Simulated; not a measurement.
# SrB2N4: from a guess to a relaxed structure, part 3 of 4

Where does this trial cell of SrB2N4 go when cell and atoms are let free?

DFT PBE, scalar-relativistic, plane waves, PAW. The steps go on from the part before.

**6. Relaxation on the finer mesh**

The end of the coarse run is made exact in the group found at a tolerance of 0.06 Å and reduced to its primitive cell.

input.yaml

```yaml
crystal:
  lattice:
    - [-2.3846676895, 2.3846676895, 4.7786555983]
    - [2.3846676895, -2.3846676895, 4.7786555983]
    - [2.3846676895, 2.3846676895, -4.7786555983]
  atoms:
    - { symbol: Sr, position: [0.0, 0.0, 0.0] }
    - { symbol: B, position: [0.4150312138, 0.4150312138, 0.0] }
    - { symbol: B, position: [0.5849687862, 0.5849687862, 0.0] }
    - { symbol: "N", position: [0.0, 0.5, 0.5], spin: 1.98 }
    - { symbol: "N", position: [0.5, 0.0, 0.5], spin: 1.98 }
    - { symbol: "N", position: [0.2777414701, 0.2777414701, 0.0], spin: 0.43 }
    - { symbol: "N", position: [0.7222585299, 0.7222585299, 0.0], spin: 0.43 }
basis:
  ecutwfc: 420
kpoints:
  mp_grid: { grid: [12, 12, 12] }
hamiltonian:
  xc: pbe
scf:
  occupations: { method: gaussian, width: 0.1 }
output:
  forces: true
  stress: true
  eigenvalues: true
  populations: true
  write_density: true
  write_potential: true
  elf: true
  volumetric_format: npy
magnetization:
  spin_polarized: true
relax:
  adjacent_minimum: "off"
  f_tol: 0.01
  max_steps: 80
  cell: { stress_tol: 0.05 }
```

On the command line:

```
$ dft run input.yaml --threads 1 --pin off --max-ram 2560MiB --backend cpu --events-out ev --progress --plain --runs-dir out
```

Log:

```text
Warning: RAYON_NUM_THREADS=1 ignored (pool sized by the plan → 1); use --threads N
Engine: dft, x86_64-unknown-linux-gnu
Pseudopotentials: kind: paw
Pseudopotential: Sr, paw, valence charge 10, recommended cutoff 420 eV (normal), Sr.paw
Pseudopotential: B, paw, valence charge 3, recommended cutoff 420 eV (normal), B.paw
Pseudopotential: N, paw, valence charge 5, recommended cutoff 420 eV (normal), N.paw
Functional definition: PBE
  parameter kappa = 0.804
  parameter beta = 0.06672455060314922
  exchange = pbe_x(kappa = kappa, mu = beta*pi^2/3)
  correlation = pbe_c(beta = beta)
Crystal: 7 atoms, lattice volume = 108.698 Å³
Basis set: ecut = 420 eV, 2103 PW (Γ), exchange–correlation on 80×80×80 points (8 copies of the dense FFT grid, shifted against one another)
Bands: 28, of which v1, the nominal top of the filled ones, is band 18 counted from 1 (17 counted from 0)
Symmetry: 16 space group operations
Space group: I4/mmm (ITA 139), of the structure as read, at distance tolerance 4.8e-5 Å
Magnetic group: BNS 139.531 (UNI 1191), of the structure as read, at distance tolerance 4.8e-5 Å
k-points: 163 of 1728
Non-local potential: Sr, projectors of the file, l = 0: 3, l = 1: 2, l = 2: 2
Non-local potential: B, projectors of the file, l = 0: 2, l = 1: 2, l = 2: 1
Non-local potential: N, projectors of the file, l = 0: 2, l = 1: 2, l = 2: 1
PAW form: soft (Blöchl's): semilocal exchange-correlation on the pseudo side does not see the compensation charge
PAW one-centre angular grid: Sr, 110 points (default); XC on 64 Gauss nodes
PAW one-centre angular grid: B, 110 points (default); XC on 64 Gauss nodes
PAW one-centre angular grid: N, 110 points (default); XC on 64 Gauss nodes
Initial density: superposition of atomic densities (chi_scale 0.1, normalization cell, long waves kept (reshape's long-wave potential 0.01 eV rms))
Starting moments: Σ|m| = 4.82 μB on 4 of 7 sites
Initial wavefunctions: pseudopotential atomic-orbital guess
Functional: x = pbe(κ = 0.804, μ = 0.2195149727645171), c = pbe(β = 0.06672455060314922)
SCF iter   1: F=—  HF=-5385.175969 eV  |F-HF|=—  |Δ(HF+E_count)|=         —  Δρ=4.57e-2 (↑4.06e-2 ↓4.57e-2)  dr2=8.55e0  dr2_m=5.09e-2  M=4.451 μB ∫|m|=4.587 μB  β_m=0.30  ethr=3.10e-3  ⟨swp⟩=9.2  Hψ=58684  notcnv=0  defer=3
preconditioner: auto → Kerker (q_TF=auto, 2.269 Å⁻¹)  [metal: Δε(μ)=0.001 eV  Ē_g=12.488 eV  σ=0.100 eV  W_gap=0.01  n_scr=14 (ndim 8)  ℏωp=20.8 eV  f_vac=0.001  D(μ)=8.38/eV (n_scr^D=104)]
spin=Collinear: Kerker preconditioning applied to the charge; magnetization (m = ρ↑ − ρ↓) channel mixes plain (no charge-response kernel on spin).
SCF iter   2: F=—  HF=-5383.823320 eV  |F-HF|=—  |Δ(HF+E_count)|=    1.35e0  Δρ=3.25e-2 (↑2.93e-2 ↓3.25e-2)  dr2=3.75e0  dr2_m=5.28e-2  M=4.105 μB ∫|m|=4.286 μB  β_m=0.30  ethr=3.10e-3  ⟨swp⟩=3.5  Hψ=18309  notcnv=0  defer=1384
SCF iter   3: F=—  HF=-5383.123443 eV  |F-HF|=—  |Δ(HF+E_count)|=   7.00e-1  Δρ=2.09e-2 (↑1.89e-2 ↓2.09e-2)  dr2=1.85e0  dr2_m=2.52e-2  M=4.219 μB ∫|m|=4.398 μB  β_m=0.30  ethr=3.10e-3  ⟨swp⟩=3.2  Hψ=14139  notcnv=0  defer=1382
SCF iter   4: F=—  HF=-5382.432843 eV  |F-HF|=—  |Δ(HF+E_count)|=   6.91e-1  Δρ=8.59e-3 (↑8.59e-3 ↓5.83e-3)  dr2=2.75e-1  dr2_m=1.72e-2  M=4.378 μB ∫|m|=4.540 μB  β_m=1.00  ethr=3.10e-3  ⟨swp⟩=2.6  Hψ=19281  notcnv=0  defer=1400
SCF iter   5: F=—  HF=-5382.401492 eV  |F-HF|=—  |Δ(HF+E_count)|=   3.14e-2  Δρ=4.06e-3 (↑3.91e-3 ↓4.06e-3)  dr2=7.17e-2  dr2_m=2.70e-3  M=4.449 μB ∫|m|=4.649 μB  β_m=1.00  ethr=7.63e-4  ⟨swp⟩=3.0  Hψ=14525  notcnv=0  defer=1394
SCF iter   6: F=—  HF=-5382.404394 eV  |F-HF|=—  |Δ(HF+E_count)|=   2.90e-3  Δρ=3.46e-3 (↑2.72e-3 ↓3.46e-3)  dr2=2.81e-2  dr2_m=2.79e-3  M=4.568 μB ∫|m|=4.776 μB  β_m=1.00  ethr=1.99e-4  ⟨swp⟩=1.4  Hψ=10531  notcnv=0  defer=1387
SCF iter   7: F=—  HF=-5382.413716 eV  |F-HF|=—  |Δ(HF+E_count)|=   9.32e-3  Δρ=1.99e-3 (↑1.99e-3 ↓1.66e-3)  dr2=6.81e-3  dr2_m=2.12e-3  M=4.657 μB ∫|m|=4.864 μB  β_m=1.00  ethr=7.80e-5  ⟨swp⟩=2.4  Hψ=13497  notcnv=0  defer=1387
SCF iter   8: F=—  HF=-5382.420195 eV  |F-HF|=—  |Δ(HF+E_count)|=   6.48e-3  Δρ=2.03e-3 (↑2.03e-3 ↓1.69e-3)  dr2=7.21e-3  dr2_m=2.41e-3  M=4.768 μB ∫|m|=4.969 μB  β_m=1.00  ethr=1.89e-5  ⟨swp⟩=2.3  Hψ=11655  notcnv=0  defer=1387
SCF iter   9: F=—  HF=-5382.423984 eV  |F-HF|=—  |Δ(HF+E_count)|=   3.79e-3  Δρ=1.41e-3 (↑1.35e-3 ↓1.41e-3)  dr2=5.01e-4  dr2_m=1.70e-3  M=4.838 μB ∫|m|=5.033 μB  β_m=1.00  ethr=1.89e-5  ⟨swp⟩=2.5  Hψ=12958  notcnv=0  defer=1387
SCF iter  10: F=—  HF=-5382.427563 eV  |F-HF|=—  |Δ(HF+E_count)|=   3.58e-3  Δρ=1.63e-3 (↑1.49e-3 ↓1.63e-3)  dr2=5.39e-4  dr2_m=2.16e-3  M=4.930 μB ∫|m|=5.115 μB  β_m=1.00  ethr=1.39e-6  ⟨swp⟩=2.0  Hψ=12688  notcnv=0  defer=1387
SCF iter  11: F=—  HF=-5382.431192 eV  |F-HF|=—  |Δ(HF+E_count)|=   3.63e-3  Δρ=1.85e-3 (↑1.84e-3 ↓1.85e-3)  dr2=6.20e-4  dr2_m=3.05e-3  M=5.049 μB ∫|m|=5.224 μB  β_m=1.00  ethr=1.39e-6  ⟨swp⟩=2.0  Hψ=13341  notcnv=0  defer=1387
SCF iter  12: F=—  HF=-5382.435644 eV  |F-HF|=—  |Δ(HF+E_count)|=   4.45e-3  Δρ=2.23e-3 (↑2.23e-3 ↓2.20e-3)  dr2=8.57e-4  dr2_m=4.41e-3  M=5.193 μB ∫|m|=5.355 μB  β_m=1.00  ethr=1.39e-6  ⟨swp⟩=2.0  Hψ=13058  notcnv=0  defer=1387
SCF iter  13: F=—  HF=-5382.443580 eV  |F-HF|=—  |Δ(HF+E_count)|=   7.94e-3  Δρ=4.04e-3 (↑4.04e-3 ↓3.16e-3)  dr2=8.99e-3  dr2_m=8.56e-3  M=5.401 μB ∫|m|=5.546 μB  β_m=1.00  ethr=1.39e-6  ⟨swp⟩=2.1  Hψ=13203  notcnv=0  defer=1387
SCF iter  14: F=—  HF=-5382.451404 eV  |F-HF|=—  |Δ(HF+E_count)|=   7.82e-3  Δρ=3.93e-3 (↑3.93e-3 ↓2.92e-3)  dr2=6.55e-3  dr2_m=8.82e-3  M=5.600 μB ∫|m|=5.731 μB  β_m=1.00  ethr=1.39e-6  ⟨swp⟩=2.4  Hψ=15592  notcnv=0  defer=1402
SCF iter  15: F=—  HF=-5382.461125 eV  |F-HF|=—  |Δ(HF+E_count)|=   9.72e-3  Δρ=3.97e-3 (↑3.97e-3 ↓2.81e-3)  dr2=7.48e-3  dr2_m=7.97e-3  M=5.776 μB ∫|m|=5.899 μB  β_m=1.00  ethr=1.39e-6  ⟨swp⟩=2.3  Hψ=14361  notcnv=0  defer=1421
SCF iter  16: F=—  HF=-5382.471444 eV  |F-HF|=—  |Δ(HF+E_count)|=   1.03e-2  Δρ=4.23e-3 (↑4.23e-3 ↓2.75e-3)  dr2=1.51e-2  dr2_m=5.87e-3  M=5.903 μB ∫|m|=6.022 μB  β_m=1.00  ethr=1.39e-6  ⟨swp⟩=2.2  Hψ=13265  notcnv=0  defer=1423
SCF iter  17: F=—  HF=-5382.476496 eV  |F-HF|=—  |Δ(HF+E_count)|=   5.05e-3  Δρ=3.09e-3 (↑3.09e-3 ↓2.21e-3)  dr2=1.79e-2  dr2_m=2.53e-3  M=5.956 μB ∫|m|=6.077 μB  β_m=0.30  ethr=1.39e-6  ⟨swp⟩=2.2  Hψ=14125  notcnv=0  defer=1423
Mixer restart at iter 17: flushing history
spin-set hold released at iteration 17 (site moments' squared step at or under half its running peak, from the soft ceiling on): the magnetisation degrees of freedom join the quasi-Newton model from the next iteration; the mixer history was flushed
SCF iter  18: F=—  HF=-5382.478570 eV  |F-HF|=—  |Δ(HF+E_count)|=   2.07e-3  Δρ=2.27e-3 (↑2.27e-3 ↓1.32e-3)  dr2=4.79e-3  dr2_m=1.28e-3  M=5.966 μB ∫|m|=6.094 μB  β_m=0.51  ethr=1.39e-6  ⟨swp⟩=2.1  Hψ=13036  notcnv=0  defer=1423
SCF iter  19: F=—  HF=-5382.482015 eV  |F-HF|=—  |Δ(HF+E_count)|=   3.45e-3  Δρ=1.25e-3 (↑8.00e-4 ↓1.25e-3)  dr2=4.20e-3  dr2_m=5.72e-4  M=5.975 μB ∫|m|=6.108 μB  β_m=0.51  ethr=1.39e-6  ⟨swp⟩=2.5  Hψ=14444  notcnv=0  defer=1423
SCF iter  20: F=—  HF=-5382.482162 eV  |F-HF|=—  |Δ(HF+E_count)|=   1.47e-4  Δρ=3.34e-4 (↑2.79e-4 ↓3.34e-4)  dr2=1.70e-4  dr2_m=7.30e-5  M=5.981 μB ∫|m|=6.122 μB  β_m=0.68  ethr=1.39e-6  ⟨swp⟩=2.0  Hψ=12462  notcnv=0  defer=1423
SCF iter  21: F=—  HF=-5382.482221 eV  |F-HF|=—  |Δ(HF+E_count)|=   5.88e-5  Δρ=1.66e-4 (↑9.56e-5 ↓1.66e-4)  dr2=6.31e-5  dr2_m=1.11e-5  M=5.982 μB ∫|m|=6.126 μB  β_m=0.84  ethr=4.72e-7  ⟨swp⟩=2.2  Hψ=11776  notcnv=0  defer=1423
SCF iter  22: F=—  HF=-5382.482235 eV  |F-HF|=—  |Δ(HF+E_count)|=   1.45e-5  Δρ=2.40e-5 (↑1.79e-5 ↓2.40e-5)  dr2=2.04e-6  dr2_m=1.90e-7  M=5.982 μB ∫|m|=6.128 μB  β_m=0.92  ethr=1.75e-7  ⟨swp⟩=2.1  Hψ=12375  notcnv=0  defer=1423
SCF iter  23: F=—  HF=-5382.482236 eV  |F-HF|=—  |Δ(HF+E_count)|=   1.20e-6  Δρ=1.66e-5 (↑4.41e-6 ↓1.66e-5)  dr2=4.53e-7  dr2_m=7.23e-8  M=5.982 μB ∫|m|=6.128 μB  β_m=0.96  ethr=5.66e-9  ⟨swp⟩=2.4  Hψ=12441  notcnv=0  defer=1423
iter 24 did not close the SCF: its close was put off until two iterations running show no level that it waits for move by more than its bar (scf_convergence_deferred on its scf_iter line)
SCF iter  24: F=-5382.482236 eV  HF=-5382.482236 eV  |F-HF|=9.45e-9  |Δ(HF+E_count)|=   1.60e-7  Δρ=2.86e-6 (↑1.80e-6 ↓2.86e-6)  dr2=3.15e-8  dr2_m=1.46e-9  M=5.982 μB ∫|m|=6.128 μB  β_m=0.98  ethr=2.78e-10  ⟨swp⟩=16.8  Hψ=79052  notcnv=0
iter 25 did not close the SCF: its close was put off until two iterations running show no level that it waits for move by more than its bar (scf_convergence_deferred on its scf_iter line)
SCF iter  25: F=-5382.482236 eV  HF=-5382.482236 eV  |F-HF|=2.69e-9  |Δ(HF+E_count)|=   2.14e-8  Δρ=9.27e-7 (↑4.96e-7 ↓9.27e-7)  dr2=2.17e-9  dr2_m=2.75e-10  M=5.982 μB ∫|m|=6.128 μB  β_m=0.99  ethr=8.76e-11  ⟨swp⟩=6.9  Hψ=51545  notcnv=0
SCF iter  26: F=-5382.482236 eV  HF=-5382.482236 eV  |F-HF|=1.82e-10  |Δ(HF+E_count)|=   3.58e-9  Δρ=3.21e-7 (↑2.03e-7 ↓3.21e-7)  dr2=4.31e-10  dr2_m=2.02e-11  M=5.982 μB ∫|m|=6.128 μB  ethr=6.03e-12  ⟨swp⟩=6.0  Hψ=47196  notcnv=0
SCF 1 converged in 26 iterations: F = -5382.482236 eV  dr2 = 4.31e-10
relax step   1: F+E_penalty+E_count = -5382.48223642 eV  Δ(F+E_penalty+E_count) = +0.000e0 eV  max|allowed force component| = 6.873e-1 eV/Å  Δτ_max = 0.0000 Å  P = +4.526 GPa  Ω = 108.698 Å³  (26 SCF iters, dr2 threshold 1.00e-7 eV, accepted)
[... from here on, the SCF cycles and remarks between the steps are left out, and one step in 2 is shown ...]
relax step   2: F+E_penalty+E_count = -5382.82027228 eV  Δ(F+E_penalty+E_count) = -3.380e-1 eV  max|allowed force component| = 4.470e-1 eV/Å  Δτ_max = 0.0454 Å  P = +1.117 GPa  Ω = 116.954 Å³  energy of the carried Pulay correction = -1.787e-2 eV  (12 SCF iters, dr2 threshold 7.00e-7 eV, accepted)
relax step   4: F+E_penalty+E_count = -5382.87735932 eV  Δ(F+E_penalty+E_count) = -5.063e-3 eV  max|allowed force component| = 1.756e-1 eV/Å  Δτ_max = 0.0072 Å  P = -0.018 GPa  Ω = 123.914 Å³  energy of the carried Pulay correction = -3.195e-2 eV  (10 SCF iters, dr2 threshold 7.00e-7 eV, accepted)
relax step   6: F+E_penalty+E_count = -5382.87744081 eV  Δ(F+E_penalty+E_count) = -3.281e-4 eV  max|allowed force component| = 2.375e-3 eV/Å  Δτ_max = 0.0017 Å  P = +0.000 GPa  Ω = 124.157 Å³  energy of the carried Pulay correction = -3.242e-2 eV  (6 SCF iters, dr2 threshold 8.85e-8 eV, accepted)
relax step   8: F+E_penalty+E_count = -5382.97974695 eV  Δ(F+E_penalty+E_count) = -1.159e-2 eV  max|allowed force component| = 2.269e-2 eV/Å  Δτ_max = 0.0022 Å  P = +0.388 GPa  Ω = 127.863 Å³  energy of the carried Pulay correction = -8.571e-3 eV  (10 SCF iters, dr2 threshold 7.00e-7 eV, accepted)
relax step  10: F+E_penalty+E_count = -5382.97609630 eV  Δ(F+E_penalty+E_count) = -1.721e-3 eV  max|allowed force component| = 2.473e-2 eV/Å  Δτ_max = 0.0041 Å  P = +0.008 GPa  Ω = 130.672 Å³  energy of the carried Pulay correction = -1.633e-2 eV  (9 SCF iters, dr2 threshold 7.00e-7 eV, accepted)
relax step  12: F+E_penalty+E_count = -5382.99433563 eV  Δ(F+E_penalty+E_count) = -1.820e-2 eV  max|allowed force component| = 5.022e-4 eV/Å  Δτ_max = 0.0000 Å  P = +0.039 GPa  Ω = 130.659 Å³  stress off target by 9.14e-2 GPa  SCF on the basis re-selected at this cell (its energy is not comparable with the rows above)  (9 SCF iters)
relax step  14: F+E_penalty+E_count = -5382.99453247 eV  Δ(F+E_penalty+E_count) = -1.064e-3 eV  max|allowed force component| = 3.101e-3 eV/Å  Δτ_max = 0.0000 Å  P = +0.012 GPa  Ω = 131.196 Å³  stress off target by 1.81e-2 GPa  SCF on the basis re-selected at this cell (its energy is not comparable with the rows above)  (8 SCF iters)
[... 1 line left out ...]
SCF converged after 8 iterations
Magnetization: 6.0000 μB (21.0000 up, 15.0000 down)
Absolute magnetization: 6.1536 μB (∫|ρ↑−ρ↓|, with the PAW one-centre terms)
Spin contamination: 0.0483 ħ² per cell (⟨S²⟩ above its minimum at these occupations)
Per-site moments (μB) at R_I (Å): [(0.04018522317068028, 1.0379625571905), (0.005192738958871107, 0.5348535472663501), (0.005192738958871132, 0.5348535472663496), (2.159706778002027, 1.09938777147943), (2.1597067780020285, 1.0993877714794296), (0.25673201506912896, 0.5348535472663501), (0.2567320150691287, 0.5348535472663496)]
Free energy (F): -5382.994532 eV
Harris-Foulkes:  -5382.994532 eV  (|F-HF|=0.00e0)
Internal energy: -5382.973918 eV  (E = F + TS)
E sigma→0 (E₀):  -5382.984225 eV
Entropy (-TS):   -0.020614 eV (-2.945 meV/atom)
Fermi energy:    1.343578 eV
--- Per-component energies (eV) ---
  E_band       = -250.004593
  E_kinetic    = 832.593734
  E_local      = -1946.769711  (includes V_loc(G=0)·N_el)
  E_nonlocal   = 419.266304
  E_hartree    = 546.344419
  E_xc         = -465.684847
  E_vxc        = -526.412851  (∫ρ·V_xc dr)
  E_paw        = -3359.519518  (= ΣΔE_a)
  E_vpaw       = -121.371244  (= ΣTr[D̂ρ^β])
  E_aug_tail   = 0.000341  (compensation charges beyond the density's cutoff)
  E_ewald      = -1409.204641
  E_smearing   = -0.020614  (= −TS)
  E_closure    = -0.000000  (closes the sum)
  Σ components = -5382.994532   (vs F -5382.994532, Δ=0.00e0)
--- Forces (eV/Å), atoms counted from 1 ---
  atom   1  Sr    -0.00000000     0.00000000     0.00000000
  atom   2  B      0.00000000     0.00000000     0.00310139
  atom   3  B      0.00000000    -0.00000000    -0.00310139
  atom   4  N     -0.00000000     0.00000000    -0.00000000
  atom   5  N     -0.00000000     0.00000000    -0.00000000
  atom   6  N     -0.00000000    -0.00000000    -0.00288499
  atom   7  N      0.00000000    -0.00000000     0.00288499
  max |Σ_I F_I| component: 2.08e-17 eV/Å
--- Stress (GPa, compression-positive) ---
        0.018083      -0.000000       0.000000
       -0.000000       0.018083       0.000000
        0.000000       0.000000       0.000186
  P = ⅓ Tr σ = 0.0121 GPa (0.121 kbar)
--- Band table (eV; the first three rows and the last of 326) ---
[... 4 lines left out ...]
--- Relaxed structure (11 steps of the walk, 11 accepted, 3 SCFs on fresh bases) ---
  F+E_penalty+E_count = -5382.99453247 eV   max|allowed force component| = 3.101e-3 eV/Å   (the final SCF, on the basis selected at the relaxed cell)
  cell:  # Å, volume = 131.1958 Å³
    - [-2.6651824763137695, 2.6651824763137686, 4.6174921329264595]
    - [2.6651824763137695, -2.6651824763137686, 4.6174921329264595]
    - [2.6651824763137695, 2.6651824763137686, -4.6174921329264595]
  atoms:
    - { symbol: Sr, position: [-3.6058405731140095e-20, -3.6058405731140943e-20, -4.973055844557394e-33] }
    - { symbol: B, position: [0.4128742850222768, 0.4128742850222768, -4.093434800813868e-34] }
    - { symbol: B, position: [0.5871257149777231, 0.5871257149777231, -8.549836285310284e-34] }
    - { symbol: N, position: [-3.6058405731134257e-20, 0.5, 0.5] }
    - { symbol: N, position: [0.49999999999999994, -3.605840573113473e-20, 0.49999999999999994] }
    - { symbol: N, position: [0.27247180866571474, 0.27247180866571474, -6.933937800189384e-34] }
    - { symbol: N, position: [0.727528191334285, 0.727528191334285, -1.9330208028751402e-33] }
--- Löwdin populations: 7 sites ---
  site symbol       q [e]    m [muB]
     0     Sr      8.2660     0.0038
     1      B      2.9856    -0.0758
     2      B      2.9856    -0.0758
     3      N      5.2819     2.4552
     4      N      5.2819     2.4552
     5      N      5.4626     0.6141
     6      N      5.4626     0.6141
  spilling = 0.007603 (of n_electrons = 36.000000)
```

Run time: 9.5 min. Hardware: 1 thread of INTEL XEON PLATINUM 8581C at 2.30GHz (Emerald Rapids), shared host; peak memory 1.2 GiB.

The steps of the relaxation:

| step | E - E(step 1) (eV/cell) | largest force component (eV/Å) | pressure (GPa) | volume (Å³) |
| --- | --- | --- | --- | --- |
| 1 | 0.0000 | 0.6873 | 4.53 | 108.70 |
| 2 | -0.3380 | 0.4470 | 1.12 | 116.95 |
| 3 | -0.3901 | 0.4640 | -0.28 | 122.88 |
| 4 | -0.3951 | 0.1756 | -0.02 | 123.91 |
| 5 | -0.3949 | 0.0376 | -0.02 | 124.29 |
| 6 | -0.3952 | 0.0024 | 0.00 | 124.16 |
| 7 | -0.4859 | 0.0089 | 0.89 | 124.16 |
| 8 | -0.4975 | 0.0227 | 0.39 | 127.86 |
| 9 | -0.4921 | 0.3739 | -0.46 | 130.25 |
| 10 | -0.4939 | 0.0247 | 0.01 | 130.67 |
| 11 | -0.4939 | 0.0004 | 0.00 | 130.66 |
| 12 | -0.5121 | 0.0005 | 0.04 | 130.66 |
| 13 | -0.5112 | 0.0030 | 0.01 | 131.20 |
| 14 | -0.5123 | 0.0031 | 0.01 | 131.20 |

Step 1 is the start. Steps 7, 12, 14 each repeat the geometry before them on a plane-wave basis chosen anew, so the energy can jump there without any move. The walk judges its steps with a correction for the finite basis (Pulay term) that this column leaves out, so accepted steps can climb here and lower ones be refused.

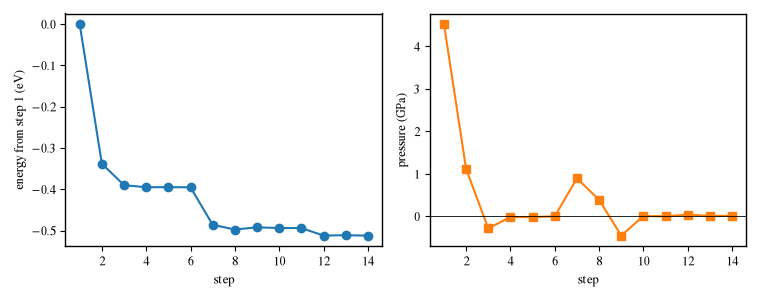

Energy and pressure along the relaxation.

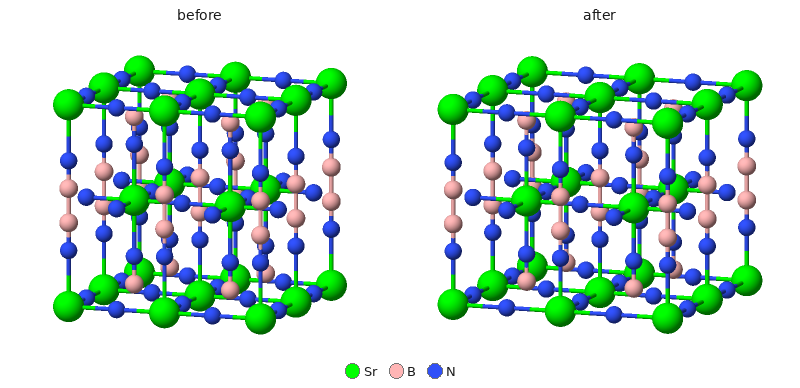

Before and after, at one scale.

Lengths and angles in the start's conventional setting:

|  | before | after | change |
| --- | --- | --- | --- |
| a (Å) | 4.769 | 5.330 | +11.8 % |
| b (Å) | 4.769 | 5.330 | +11.8 % |
| c (Å) | 9.557 | 9.235 | -3.4 % |
| volume (Å³/atom) | 15.53 | 18.74 | +20.7 % |
| shortest distance (Å) | 1.312 | 1.297 | -1.2 % |
| space group (0.01 Å) | I4/mmm | I4/mmm | same |

The run keeps the 16 symmetry operations of the start, so it could not have lowered the symmetry.

Per atom:

| atom | moment in the atom's sphere (μB) | Löwdin electrons |
| --- | --- | --- |
| Sr1 | 0.04 | 8.27 |
| B2 | 0.01 | 2.99 |
| B3 | 0.01 | 2.99 |
| N4 | 2.16 | 5.28 |
| N5 | 2.16 | 5.28 |
| N6 | 0.26 | 5.46 |
| N7 | 0.26 | 5.46 |

The Löwdin counts miss 0.27 of the 36 electrons, which the atomic orbitals do not span, so they are no charges.

The maps below are laid out on this run's own conventional cell (a, b, c = 5.330, 5.330, 9.235 Å).

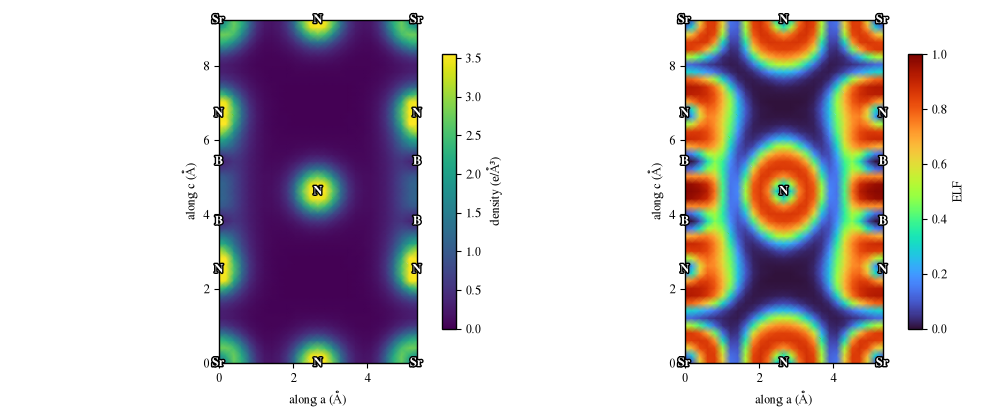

Density (left) and ELF (right) in a lattice plane of the grid's cell (edges 5.33 and 9.23 Å, at 0.000 of the third edge), which holds Sr and B and N. Only atoms in the plane are labelled; the density scale stops at 3.55 e/Å³. Both are smooth fields of the valence electrons: close to the nuclei they are not physical.

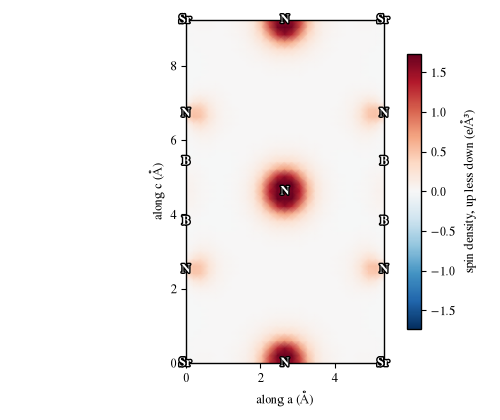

Spin density in a lattice plane of the grid's cell (edges 5.33 and 9.23 Å, at 0.000 of the third edge), which holds Sr and B and N.

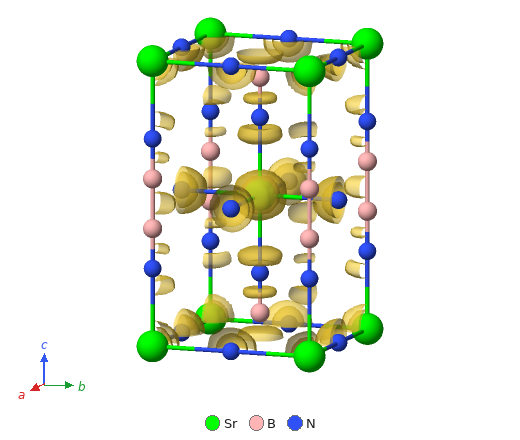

Surface of ELF = 0.85, drawn in one cell.

Maxima of ELF outside the ion cores: 0.98 on the B–B line, 0.8 Å from B; 0.93 in the shell around N, 0.7 Å from N; 0.89 on the B–N line, 0.6 Å from B.

(Part 3 of 4 ends here.)
